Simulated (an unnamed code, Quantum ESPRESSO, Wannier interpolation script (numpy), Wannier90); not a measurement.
# Turning the moments of Fe, part 2 of 2

Aim: see how the Hall vector of Fe follows the direction of the moments.

unnamed code; PBEsol, plane waves, spinors with spin–orbit coupling; Wannier interpolation.

So far. Step 4 (Sums over the zone): On the meshes from coarse to fine the spin Hall component z:xy at 300 K reads -234, -289 and -259 (hbar/e) S/cm. The last step changes it by about 12 %, so the sum is not converged. Step 5 (The state with spin–orbit coupling, the unnamed code): The run ends ferromagnetic, in the typed pattern.

### Step 6. Overlaps and projections

Level of this step: PBEsol plane-wave DFT on spinors with spin-orbit coupling, norm-conserving fully relativistic potentials; Wannier functions (unnamed code).

The Wannier step is made anew for this run.

Trial orbitals: Fe 4s, Fe 4p and Fe 3d (36 spinor functions). The windows are counted from the Fermi energy of the run before: outer to 48.0 eV above it, frozen to 3.0 eV.

Input file input.yaml:

```yaml
crystal:
  lattice:
    - [1.7000753688, -1.7262356591, 0.0]
    - [1.7000753688, 1.7262356591, 0.0]
    - [0.0, 0.0, 3.7097032485]
  atoms:
    - { symbol: Fe, position: [0.5, 0.5, 0.5], spin: 2.8, spin_axis: [1.0, 0.0, 0.0] }
    - { symbol: Fe, position: [0.0, 0.0, 0.0], spin: 2.8, spin_axis: [1.0, 0.0, 0.0] }
kpoints:
  mp_grid: { grid: [9, 9, 6] }
scf:
  occupations: { method: fermi_dirac, width: 0.05 }
  n_extra_bands: 22
  max_iter: 120
hamiltonian:
  xc: pbesol
  pseudopotentials: { kind: nc_fr }
magnetization:
  noncollinear: true
  spin_orbit: true
basis:
  ecutwfc: 980.0
checkpoint:
  read: ck
  post_process_only: true
output:
  wannier:
    kmesh: [6, 6, 4]
    projections:
      - { species: Fe, l: s, shell: 4 }
      - { species: Fe, l: p, shell: 4 }
      - { species: Fe, l: d, shell: 3 }
    seedname: w
    disentanglement: { window: [10.41, 67.47], frozen_window: [10.41, 22.47] }
```

Launch:

```
> dft run input.yaml --threads 2 --pin off --max-ram 6144MiB --backend cpu --events-out ev --progress --plain --runs-dir out
```

Numbers of over 12 decimals in the logs are rounded to 6 here.

Log:

```text
[...]
Fe: the file doesn't list 4p, so it is added from the neutral free atom
[...]
Crystal: 2 atoms, lattice volume = 21.774 Å³
Basis set: ecut = 980 eV, 1515 PW (Γ)
Bands: 54, of which v1, the nominal top of the filled ones, is band 32 counted from 1 (31 counted from 0)
Symmetry: 8 space group operations + 8 with time reversal
[...]
k-points: 100 of 486 (time reversal used)
[...]
--- Band table (eV; the first three rows and the last of 100) ---
  k-point 0: bands = [... 28 lower, 19.0713, 19.4690, 19.4737, 19.5613, 19.6158, 20.5327, 20.9326, 21.2088, ... 18 higher]
  k-point 1: bands = [... 28 lower, 19.0187, 19.2744, 19.3496, 19.6224, 19.7152, 19.7504, 20.3422, 20.3658, ... 18 higher]
  k-point 2: bands = [... 28 lower, 18.5778, 18.7883, 18.8405, 18.9166, 19.3333, 19.8248, 20.0240, 20.1380, ... 18 higher]
  k-point 99: bands = [... 28 lower, 18.2185, 18.2185, 19.8105, 19.8105, 20.6532, 20.6532, 22.0900, 22.0900, ... 18 higher]
[key lines of the parts left out:]
Magnetization: |M| = 4.6291 μB,  M = (+4.6291, -0.0000, +0.0000) μB
Free energy (F): -6813.183899 eV
Fermi energy:    19.470291 eV
```

Run time: 8 min. Hardware: 2 threads of Arm Neoverse V1, shared host; peak memory 1.7 GiB; 16 min of CPU time.

The run warns that some states missed the solver's threshold; the test on the path below shows whether that reached the model.

The run wrote the overlaps, projections and energies for the next step.

### Step 7. Berry-phase sums

The script again builds its own model from the overlaps and sums it.

Input file berry.in:

```
seed = w
model = projections
fermi_energy = 19.47029
temperature = 300
threads = 2
electrons = 16
moments = 2.299 0.000 0.000  2.299 -0.000 -0.000
meshes = 18 18 12  36 36 24  54 54 36
reduce_mesh = true
outer_window = 10.41 67.07
frozen_window = 10.41 22.47
subspace_iterations = 15
spread_steps = 150
start = atomic
l_leaves_out = 3 4  # p shells of the metals
broadening = 0.1
plane = -0.5 -0.0 -0.5  1 0 0  0 0 1
plane_points = 61
node_window = 0.2
node_mesh = 14
tight_binding_limit = true
bands_file = bands.tsv
path = 0 0 0  -0.5 0.5 0  -0.28246143 0.71753857 0  0.28246143 0.28246143 1  0 0 1  -0.29122119 0.29122119 1
check_window = 1.5
```

Launch:

```
> python berry.py berry.in
```

Log:

```text
Wannier interpolation of Berry-phase quantities

 bands 86, functions 36, k-points 144 (6 6 4), neighbours 8
 states in the outer window: 52 to 69; frozen: 20 to 24
 subspace: Omega_I = 21.4341 A^2 after 15 iterations; least singular value of the projections 6.04e-02; spread descent 19 steps; share on the trial orbitals 0.9907
 total spread 34.9546 A^2
   n      centre (A)                     spread (A^2)
   1    1.7001    0.0000    1.8549     1.4122
   2    1.7001    0.0000    1.8549     1.4122
   3    0.0000    0.0000    0.0000     1.4122
   4    0.0000    0.0000    0.0000     1.4122
   5    1.7001    0.0000    1.8549     1.6439
   6    1.7001    0.0000    1.8549     1.6439
[...]
sums are averaged over 8 operations of the point group (4 with time reversal)
 Fermi level of the model for 16 electrons at 300 K: 19.4648 eV (-6 meV from the typed one)

 bands on the path within 1.5 eV of the Fermi level: miss against the run's own, r.m.s. 14.4 meV, largest 137 meV (1300 levels)
 model ready after 19 s

 anomalous Hall conductivity at the Fermi level (S/cm)
   mesh            T = 0: yz          zx          xy    |  T: yz          zx          xy       seconds   points summed
   18   18   12      -1260.3         0.0         0.0  |     -1145.3         0.0         0.0       5.9      3888
   36   36   24      -1059.9         0.0         0.0  |     -1095.4         0.0         0.0      10.5      7488
   54   54   36      -1590.0         0.0         0.0  |     -1274.4         0.0         0.0      25.1     18000
 mesh 18 18 12: spin Hall z:xy x:yz y:zx    1371.3    -185.4     804.6; orbital    2104.3    1734.5    2574.1; Nernst  -0.748   0.000   0.000
 mesh 36 36 24: spin Hall z:xy x:yz y:zx    1309.6    -184.7     517.7; orbital    2121.4    1697.3    2570.7; Nernst  -1.773   0.000   0.000
 mesh 54 54 36: spin Hall z:xy x:yz y:zx    1402.1    -139.7     649.4; orbital    2206.5    1659.0    2560.9; Nernst  -2.163   0.000   0.000
 without the off-diagonal position elements, mesh 36 36 24, at T:     -1091.3         0.0         0.0
 largest part removed by the averaging on the shifted mesh 18 18 12 (noise of model and mesh): ahc 356, shc 311, ohc 129

 at the Fermi level, T = 300 K: states below 15.996, density of states 2.285 /eV a cell
 anomalous Nernst conductivity yz zx xy (A/(m K)):    -2.163     0.000     0.000
 plasma energies xx yy zz (eV):    6.356    6.458    6.166
 spin moment of the model (muB):    4.622    0.000    0.000
 orbital moment about the atoms (muB):   0.1292   0.0000   0.0000
 spin Hall conductivity ((hbar/e) S/cm); rows current, columns field
   x         0.0        0.0        0.0
             0.0        0.0     -139.7
             0.0      144.2        0.0
   y         0.0        0.0    -1148.4
             0.0        0.0        0.0
           649.4        0.0        0.0
   z         0.0     1402.1        0.0
         -1350.3        0.0        0.0
             0.0        0.0        0.0
 orbital (atom-centred) Hall conductivity ((hbar/e) S/cm); rows current, columns field
   x         0.0        0.0        0.0
             0.0        0.0     1659.0
             0.0    -2522.5        0.0
   y         0.0        0.0    -1687.1
             0.0        0.0        0.0
          2560.9        0.0        0.0
   z         0.0     2206.5        0.0
         -2241.2        0.0        0.0
             0.0        0.0        0.0
[...]
curvature map on 61 x 61 points: largest |Omega| x y z (A^2)       79.0       37.7       31.5

 touching points of neighbouring bands within 0.2 eV: 40 found (6 s; the search isn't exhaustive)
    k (fractional)              lower band  E-EF (eV)  Chern number
  -0.3240   0.4930   0.5000       15      -0.009 line or unresolved
   0.4930  -0.3240   0.5000       15      -0.009 line or unresolved
  -0.4878   0.3185  -0.5000       15      -0.026 line or unresolved
   0.3185  -0.4878  -0.5000       15      -0.026 line or unresolved
   0.0228  -0.4822  -0.4287       15      -0.148 line or unresolved
  -0.4822   0.0228  -0.4287       15      -0.148 line or unresolved
   0.0036  -0.4903   0.4611       15       0.003 line or unresolved
  -0.4903   0.0036   0.4611       15       0.003 line or unresolved
   0.0114   0.0081  -0.0614       15       0.030 line or unresolved
   0.0833   0.0728  -0.0537       15      -0.026 line or unresolved
   0.4592   0.0104   0.5000       15      -0.041 line or unresolved
   0.0104   0.4592   0.5000       15      -0.041 line or unresolved
   0.3705  -0.4928   0.2298       13       0.131 line or unresolved
  -0.4928   0.3706   0.2298       13       0.131 line or unresolved
   0.3684  -0.4922  -0.1920       13       0.108 line or unresolved
  -0.4922   0.3684  -0.1920       13       0.108 line or unresolved
   0.0117  -0.0552   0.0832       15       0.011 line or unresolved
  -0.0552   0.0117   0.0832       15       0.011 line or unresolved
   0.4703  -0.1365  -0.5000       15      -0.086 line or unresolved
  -0.1365   0.4703  -0.5000       15      -0.086 line or unresolved
   0.4517  -0.2152   0.2245       15      -0.157 line or unresolved
  -0.2152   0.4517   0.2245       15      -0.157 line or unresolved
  -0.4249  -0.3488  -0.0557       13      -0.185 line or unresolved
  -0.3488  -0.4249  -0.0557       13      -0.185 line or unresolved
  -0.4263   0.2833  -0.1877       14      -0.149 line or unresolved
   0.2833  -0.4263  -0.1877       14      -0.149 line or unresolved
  -0.4809   0.0019  -0.4809       16       0.022 line or unresolved
   0.0019  -0.4809  -0.4809       16       0.022 line or unresolved
  -0.2020   0.1571   0.0794       16      -0.024 line or unresolved
   0.1571  -0.2020   0.0794       16      -0.024 line or unresolved
  -0.1993  -0.1356   0.0870       16      -0.115 line or unresolved
  -0.1356  -0.1993   0.0870       16      -0.115 line or unresolved
   0.4325   0.4485   0.2987       13      -0.031 line or unresolved
   0.0920  -0.1329   0.1543       16      -0.107 line or unresolved
  -0.1329   0.0920   0.1543       16      -0.107 line or unresolved
   0.4401   0.4331  -0.2811       13       0.087 line or unresolved
  -0.4086   0.3660  -0.0679       13      -0.099 line or unresolved
   0.3660  -0.4086  -0.0679       13      -0.099 line or unresolved
  -0.1350  -0.0571   0.0248       17       0.200 line or unresolved
  -0.0571  -0.1350   0.0248       17       0.200 line or unresolved

 done after 80 s
```

The job ended after 80 s (2 threads; peak memory 0.69 GiB).

The model follows the run's bands within 1.5 eV of the Fermi energy to 14 meV r.m.s. and 137 meV at worst, inside the 50 and 400 meV that were set as limits.

On the meshes from coarse to fine the Hall conductivity along the spin axis at 300 K reads -1145, -1095 and -1274 S/cm. The last step changes it by about 14 %, so the sum is not converged.

On the meshes from coarse to fine the spin Hall component x:yz at 300 K reads -185, -185 and -140 (hbar/e) S/cm. The last step changes it by about 32 %, so the sum is not converged.

T = 300 K, mesh [54, 54, 36]. The anomalous Hall conductivity, yz by shift of the Fermi energy, zero at the neutral filling:

```
shift of the Fermi energy (eV)  anomalous Hall conductivity, yz (S/cm)
                          -1.4                                    -623
                          -1.2                                    -271
                          -1.0                                    -683
                          -0.8                                    -752
                          -0.6                                   -1497
                          -0.4                                   -1590
                          -0.2                                   -1262
                           0.0                                   -1274
                           0.2                                   -1604
                           0.4                                    -465
                           0.6                                    -450
                           0.8                                    -519
                           1.0                                    -496
                           1.2                                    -313
                           1.4                                    30.7
```

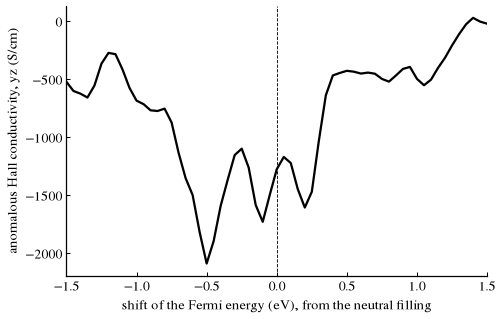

Anomalous Hall conductivity, yz, plotted against shift of the Fermi energy.

T = 300 K, mesh [54, 54, 36]. The spin Hall conductivity, x:yz by shift of the Fermi energy, zero at the neutral filling:

```
shift of the Fermi energy (eV)  spin Hall conductivity, x:yz ((hbar/e) S/cm)
                         -1.50                                          -168
                         -1.25                                          -109
                         -1.00                                          95.3
                         -0.75                                           348
                         -0.50                                           482
                         -0.25                                           192
                          0.00                                          -140
                          0.25                                          -110
                          0.50                                         -23.5
                          0.75                                          -112
                          1.00                                          -102
                          1.25                                         -33.2
                          1.50                                          14.4
```

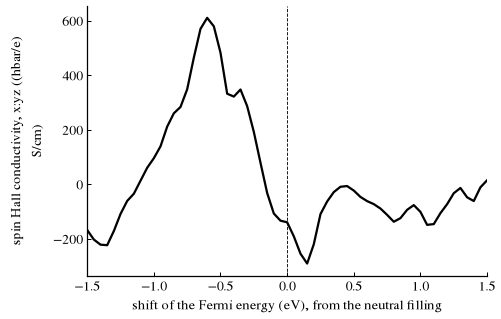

Spin Hall conductivity, x:yz against shift of the Fermi energy.

### Step 8. Trends

```
                          run  Hall conductivity along the spin axis (S/cm)  miss along the path near the Fermi energy, r.m.s. (eV)  Hall vector (S/cm)
spin along (0.00, 0.00, 1.00)                                         -1469                                                  0.0144       (0, 0, -1469)
spin along (1.00, 0.00, 0.00)                                         -1274                                                  0.0144       (-1274, 0, 0)
```

### Step 9. Results

| Item | Value |
| --- | --- |
| Hall conductivity along the spin axis, spin along (0.00, 0.00, 1.00) | -1469 S/cm |
| Hall conductivity along the spin axis, spin along (1.00, 0.00, 0.00) | -1274 S/cm, in doubt |

**Reading.** The part along the spin axis is -1469 and -1274 S/cm for the axes in turn, a spread of 13 % of the largest, against a last mesh step of up to 179 S/cm. In doubt for spin along (0.00, 0.00, 1.00): the spin Hall value (not converged in the mesh; on the coarsest mesh the averaging over the point group removed a part that isn't small against it). In doubt for spin along (1.00, 0.00, 0.00): the Hall value (not converged in the mesh) and the spin Hall value (not converged in the mesh; on the coarsest mesh the averaging over the point group removed a part that isn't small against it). Some of the Wannier steps also ran the program's own minimisation, which isn't used in the sums. The free energy is lowest for spin along (1.00, 0.00, 0.00), by 0.22 meV a cell; on these meshes that difference is a rough guide at best. Only the intrinsic part is computed; wherever there are carriers, scattering adds side-jump and skew parts of either sign. The typed magnetic state was kept; it was not shown to be the lowest, and a real sample may order otherwise. This is not the structure that the element takes at ambient conditions.

[Logs and program files are shortened in this print: banners, set-up blocks, solver, clock and traceback lines can be left out without a mark of their own.]

[Logs are printed without paths, hosts, clocks, repeated set-up lines and the standing remarks that a program may print on its own settings, such as how far it seeks lower states.]

[Hosts, paths, dates, database ids (printed as entryN), source tags and the programs' standing remarks are cut or masked in the printed files.]

[Where a cell is said to come from a database of computed structures, the database is the Materials Project.]

[Lattice constants of own cells that a recipe calls measured were typed without a cited source.]

[This study's Quantum ESPRESSO runs used version 7.5.]
